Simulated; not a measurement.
# WCH₂+ (sextet): B2PLYP, RPA-PBE over vertical gaps between states and displaced geometries, def2-SVP

How well do these functionals follow the top wave-function level for WCH₂+ (sextet) over vertical gaps between states and displaced geometries?

Program: an electronic-structure code, Gaussian basis. Level of theory: def2-SVP, all electrons in the functionals, frozen cores in the correlation of double hybrids and RPA. These are calculated values, not measurements.

To be run: B2PLYP, RPA-PBE, at charge 1, sextet; charge 1, quartet; charge 1, octet; displaced geometry v1; displaced geometry v2.

14 further runs of the same task are left out: 4 that didn't finish, 10 set aside as unsound or not needed. Runs told in other sessions of the task aren't counted.

## Step 1: The system

The geometry is a PBE0/def2-TZVP stationary point (not a proven minimum). No spin-orbit coupling is included. Elements past krypton take def2 core potentials.

4 atoms, charge 1, spin multiplicity 6.

Atoms are counted from 1 here; the program's logs count them from 0.

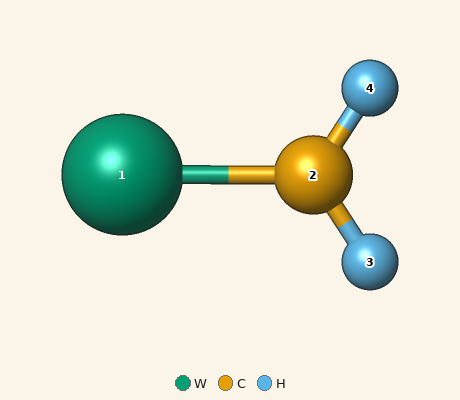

The geometry (tungsten teal, carbon amber, hydrogen blue); atoms are numbered from 1 in the order of the file.

Coordinates:

```xyz
4
charge 1, multiplicity 6
W     0.00000    0.00000    0.14870
C     0.00000    0.00000   -1.86331
H     0.00000   -0.91755   -2.45876
H     0.00000    0.91755   -2.45876
```

No dispersion term is added.

The geometry shown and the zero of energy belong to the point charge 1, sextet. The yardstick, UCCSD(T), and other wave-function levels (R restricted, U unrestricted, valence and pair active spaces) come from earlier runs.

## Step 2: B2PLYP, charge 1, sextet

in.yaml

```yaml
crystal:
  periodic: [false, false, false]
  atoms:
    - {symbol: W, position_ang: [0.000000, 0.000000, 0.148696]}
    - {symbol: C, position_ang: [0.000000, 0.000000, -1.863310]}
    - {symbol: H, position_ang: [0.000000, -0.917554, -2.458762]}
    - {symbol: H, position_ang: [0.000000, 0.917554, -2.458762]}
basis:
  gaussian: {orbitals: def2-SVP}
total_charge: 1
magnetization: {spin_polarized: true, initial_magnetization: 5}
hamiltonian: {xc: {name: B2PLYP}}
correlation: {electrons: outside_noble_gas}
```

On the command line:

```console
$ dft run in.yaml --threads 1 --pin off --events-out ev --progress --plain --max-ram 2393MiB
```

Standard output:

```text
Functional definition: B2PLYP
  name "B2PLYP"
  cite "Grimme, J. Chem. Phys. 124, 034108 (2006) doi:10.1063/1.2148954"
  cite "Becke, Phys. Rev. A 38, 3098 (1988) doi:10.1103/PhysRevA.38.3098"
  cite "Lee, Yang & Parr, Phys. Rev. B 37, 785 (1988) doi:10.1103/PhysRevB.37.785"
  parameter a = 0.53
  parameter c = 0.27
  exchange = (1 - a)*b88_x + a*exact_x
  correlation = (1 - c)*lyp_c + c*(mp2_os + mp2_ss)
571 factors; integrals over basis functions are off by at most 9.8e-4 eV
mean field evaluation 1: about -2867.7480 eV, gradient 3.2e1 eV
mean field evaluation 2: about -2867.7510 eV, gradient 3.2e1 eV
mean field evaluation 4: about -2873.1093 eV, gradient 4.6e0 eV
mean field evaluation 8: about -2873.2702 eV, gradient 3.0e-1 eV
mean field evaluation 16: about -2873.2728 eV, gradient 1.9e-4 eV
mean field evaluation 32: about -2873.1304 eV, gradient 1.8e0 eV
mean field -2873.27279142 eV, -105.5908275103 hartree, gradient 9.1e-6 eV, S^2 8.755489; 4 other end points of the search recorded, 0 dependent functions left out
5 core orbitals not correlated: weight in the atoms' cores, before any rotation towards them, 0.998 or more for the frozen orbitals, at most 0.001 for the correlated occupied ones
reference -2873.27292023 eV, -105.5908322440 hartree; 8, 3 occupied and 43, 48 virtual orbitals, 571 factors
second order -6.44603813 eV of doubles, -0.00000000 eV of singles
Total energy: -2875.01335052 eV, -105.6547918776 hartree
```

Run time: 4.1 s. Hardware: 1 thread of Intel Xeon at 2.60GHz, shared host.

From the report: ⟨S²⟩ of the determinant 8.755 (pure sextet: 8.75).

## Step 3: B2PLYP, charge 1, quartet

Edit in.yaml of step 2 so:

```diff
@@ -10,3 +10,3 @@
 total_charge: 1
-magnetization: {spin_polarized: true, initial_magnetization: 5}
+magnetization: {spin_polarized: true, initial_magnetization: 3}
 hamiltonian: {xc: {name: B2PLYP}}
```

Same command.

Standard output:

```text
Functional definition: B2PLYP
  name "B2PLYP"
  cite "Grimme, J. Chem. Phys. 124, 034108 (2006) doi:10.1063/1.2148954"
  cite "Becke, Phys. Rev. A 38, 3098 (1988) doi:10.1103/PhysRevA.38.3098"
  cite "Lee, Yang & Parr, Phys. Rev. B 37, 785 (1988) doi:10.1103/PhysRevB.37.785"
  parameter a = 0.53
  parameter c = 0.27
  exchange = (1 - a)*b88_x + a*exact_x
  correlation = (1 - c)*lyp_c + c*(mp2_os + mp2_ss)
571 factors; integrals over basis functions are off by at most 9.8e-4 eV
mean field evaluation 1: about -2855.7099 eV, gradient 5.5e1 eV
mean field evaluation 2: about -2855.7116 eV, gradient 5.5e1 eV
mean field evaluation 4: about -2868.4652 eV, gradient 2.3e1 eV
mean field evaluation 8: about -2872.9555 eV, gradient 1.2e0 eV
mean field evaluation 16: about -2873.1358 eV, gradient 9.2e-3 eV
mean field evaluation 32: about -2873.1363 eV, gradient 4.1e-1 eV
mean field evaluation 64: about -2813.6091 eV, gradient 3.9e2 eV
mean field evaluation 96: about -2873.1358 eV, gradient 1.7e-2 eV
mean field evaluation 128: about -2873.1358 eV, gradient 5.8e-6 eV
mean field evaluation 160: about -2867.8341 eV, gradient 2.8e1 eV
mean field evaluation 192: about -2873.3434 eV, gradient 1.9e-1 eV
mean field evaluation 224: about -2873.3492 eV, gradient 6.9e-2 eV
mean field evaluation 256: about -2819.5075 eV, gradient 5.0e1 eV
mean field evaluation 288: about -2873.2687 eV, gradient 3.1e0 eV
mean field -2873.34930910 eV, -105.5936394833 hartree, gradient 2.0e-6 eV, S^2 4.291968; 15 other end points of the search recorded, 0 dependent functions left out
5 core orbitals not correlated: weight in the atoms' cores, before any rotation towards them, 0.998 or more for the frozen orbitals, at most 0.001 for the correlated occupied ones
reference -2873.34943520 eV, -105.5936441173 hartree; 7, 4 occupied and 44, 47 virtual orbitals, 571 factors
second order -6.99191879 eV of doubles, -0.00000000 eV of singles
Total energy: -2875.23725327 eV, -105.6630201519 hartree
```

It took 37 s on 1 thread of Intel Xeon at 2.60GHz, shared host.

From the report: ⟨S²⟩ of the determinant 4.292 (pure quartet: 3.75). The determinant of B2PLYP (⟨S²⟩ 4.29) is far from a pure spin state, so its energy mixes those of several spin states; that is harmless only where they are near-degenerate.

From charge 1, sextet: -0.224 eV.

## Step 4: B2PLYP, charge 1, octet

Edit in.yaml of step 3 so:

```diff
@@ -10,3 +10,3 @@
 total_charge: 1
-magnetization: {spin_polarized: true, initial_magnetization: 3}
+magnetization: {spin_polarized: true, initial_magnetization: 7}
 hamiltonian: {xc: {name: B2PLYP}}
```

Same command.

Standard output:

```text
Functional definition: B2PLYP
  name "B2PLYP"
  cite "Grimme, J. Chem. Phys. 124, 034108 (2006) doi:10.1063/1.2148954"
  cite "Becke, Phys. Rev. A 38, 3098 (1988) doi:10.1103/PhysRevA.38.3098"
  cite "Lee, Yang & Parr, Phys. Rev. B 37, 785 (1988) doi:10.1103/PhysRevB.37.785"
  parameter a = 0.53
  parameter c = 0.27
  exchange = (1 - a)*b88_x + a*exact_x
  correlation = (1 - c)*lyp_c + c*(mp2_os + mp2_ss)
571 factors; integrals over basis functions are off by at most 9.8e-4 eV
mean field evaluation 1: about -2867.1145 eV, gradient 2.1e1 eV
mean field evaluation 2: about -2867.1206 eV, gradient 2.1e1 eV
mean field evaluation 4: about -2869.3397 eV, gradient 1.2e0 eV
mean field evaluation 8: about -2869.3576 eV, gradient 4.7e-2 eV
mean field evaluation 16: about -2869.3576 eV, gradient 2.8e-5 eV
mean field -2869.35762795 eV, -105.4469479066 hartree, gradient 5.9e-6 eV, S^2 15.755353; 0 other end points of the search recorded, 0 dependent functions left out
5 core orbitals not correlated: weight in the atoms' cores, before any rotation towards them, 0.997 or more for the frozen orbitals, at most 0.001 for the correlated occupied ones
reference -2869.35775851 eV, -105.4469527046 hartree; 9, 2 occupied and 42, 49 virtual orbitals, 571 factors
second order -4.80574199 eV of doubles, -0.00000000 eV of singles
Total energy: -2870.65530884 eV, -105.4946368000 hartree
```

Wall time 2.2 s (1 thread of Intel Xeon at 2.60GHz, shared host).

From the report: ⟨S²⟩ of the determinant 15.755 (pure octet: 15.75).

From charge 1, sextet: +4.358 eV.

## Step 5: B2PLYP, displaced geometry v1

in.yaml

```yaml
crystal:
  periodic: [false, false, false]
  atoms:
    - {symbol: W, position_ang: [0.000094, 0.000860, 0.149769]}
    - {symbol: C, position_ang: [-0.000739, -0.015283, -1.873390]}
    - {symbol: H, position_ang: [0.047225, -0.873527, -2.511456]}
    - {symbol: H, position_ang: [-0.055552, 0.898767, -2.481652]}
basis:
  gaussian: {orbitals: def2-SVP}
total_charge: 1
magnetization: {spin_polarized: true, initial_magnetization: 5}
hamiltonian: {xc: {name: B2PLYP}}
correlation: {electrons: outside_noble_gas}
```

The command is unchanged.

Standard output:

```text
Functional definition: B2PLYP
  name "B2PLYP"
  cite "Grimme, J. Chem. Phys. 124, 034108 (2006) doi:10.1063/1.2148954"
  cite "Becke, Phys. Rev. A 38, 3098 (1988) doi:10.1103/PhysRevA.38.3098"
  cite "Lee, Yang & Parr, Phys. Rev. B 37, 785 (1988) doi:10.1103/PhysRevB.37.785"
  parameter a = 0.53
  parameter c = 0.27
  exchange = (1 - a)*b88_x + a*exact_x
  correlation = (1 - c)*lyp_c + c*(mp2_os + mp2_ss)
568 factors; integrals over basis functions are off by at most 1.6e-3 eV
mean field evaluation 1: about -2867.6457 eV, gradient 3.2e1 eV
mean field evaluation 2: about -2867.6485 eV, gradient 3.2e1 eV
mean field evaluation 4: about -2873.0866 eV, gradient 4.6e0 eV
mean field evaluation 8: about -2873.2513 eV, gradient 3.2e-1 eV
mean field evaluation 16: about -2873.2542 eV, gradient 3.8e-4 eV
mean field evaluation 32: about -2873.1117 eV, gradient 1.8e0 eV
mean field -2873.25424047 eV, -105.5901457755 hartree, gradient 3.3e-6 eV, S^2 8.755404; 4 other end points of the search recorded, 0 dependent functions left out
5 core orbitals not correlated: weight in the atoms' cores, before any rotation towards them, 0.999 or more for the frozen orbitals, at most 0.001 for the correlated occupied ones
reference -2873.25436904 eV, -105.5901505006 hartree; 8, 3 occupied and 43, 48 virtual orbitals, 568 factors
second order -6.42086257 eV of doubles, -0.00000000 eV of singles
Total energy: -2874.98800194 eV, -105.6538603344 hartree
```

Wall time 3.5 s (1 thread of Intel Xeon at 2.60GHz, shared host).

From the report: ⟨S²⟩ of the determinant 8.755 (pure sextet: 8.75).

From charge 1, sextet: +0.025 eV.

## Step 6: B2PLYP, displaced geometry v2

in.yaml

```yaml
crystal:
  periodic: [false, false, false]
  atoms:
    - {symbol: W, position_ang: [0.010484, 0.000018, 0.147864]}
    - {symbol: C, position_ang: [-0.154390, 0.008392, -1.852548]}
    - {symbol: H, position_ang: [-0.077770, -0.941586, -2.456180]}
    - {symbol: H, position_ang: [0.005339, 0.838253, -2.437965]}
basis:
  gaussian: {orbitals: def2-SVP}
total_charge: 1
magnetization: {spin_polarized: true, initial_magnetization: 5}
hamiltonian: {xc: {name: B2PLYP}}
correlation: {electrons: outside_noble_gas}
```

Same command.

Standard output:

```text
Functional definition: B2PLYP
  name "B2PLYP"
  cite "Grimme, J. Chem. Phys. 124, 034108 (2006) doi:10.1063/1.2148954"
  cite "Becke, Phys. Rev. A 38, 3098 (1988) doi:10.1103/PhysRevA.38.3098"
  cite "Lee, Yang & Parr, Phys. Rev. B 37, 785 (1988) doi:10.1103/PhysRevB.37.785"
  parameter a = 0.53
  parameter c = 0.27
  exchange = (1 - a)*b88_x + a*exact_x
  correlation = (1 - c)*lyp_c + c*(mp2_os + mp2_ss)
567 factors; integrals over basis functions are off by at most 1.1e-3 eV
mean field evaluation 1: about -2867.4420 eV, gradient 3.3e1 eV
mean field evaluation 2: about -2867.4453 eV, gradient 3.3e1 eV
mean field evaluation 4: about -2872.9325 eV, gradient 4.7e0 eV
mean field evaluation 8: about -2873.0952 eV, gradient 2.9e-1 eV
mean field evaluation 16: about -2873.0976 eV, gradient 7.9e-4 eV
mean field evaluation 32: about -2873.0903 eV, gradient 6.8e-1 eV
mean field -2873.09755826 eV, -105.5843878104 hartree, gradient 8.0e-6 eV, S^2 8.755601; 4 other end points of the search recorded, 0 dependent functions left out
5 core orbitals not correlated: weight in the atoms' cores, before any rotation towards them, 0.998 or more for the frozen orbitals, at most 0.001 for the correlated occupied ones
reference -2873.09768685 eV, -105.5843925363 hartree; 8, 3 occupied and 43, 48 virtual orbitals, 567 factors
second order -6.42183637 eV of doubles, -0.00000000 eV of singles
Total energy: -2874.83158267 eV, -105.6481120324 hartree
```

It took 4.7 s on 1 thread of Intel Xeon at 2.60GHz, shared host.

From the report: ⟨S²⟩ of the determinant 8.756 (pure sextet: 8.75).

From charge 1, sextet: +0.182 eV.

[end of part 1 of 2]
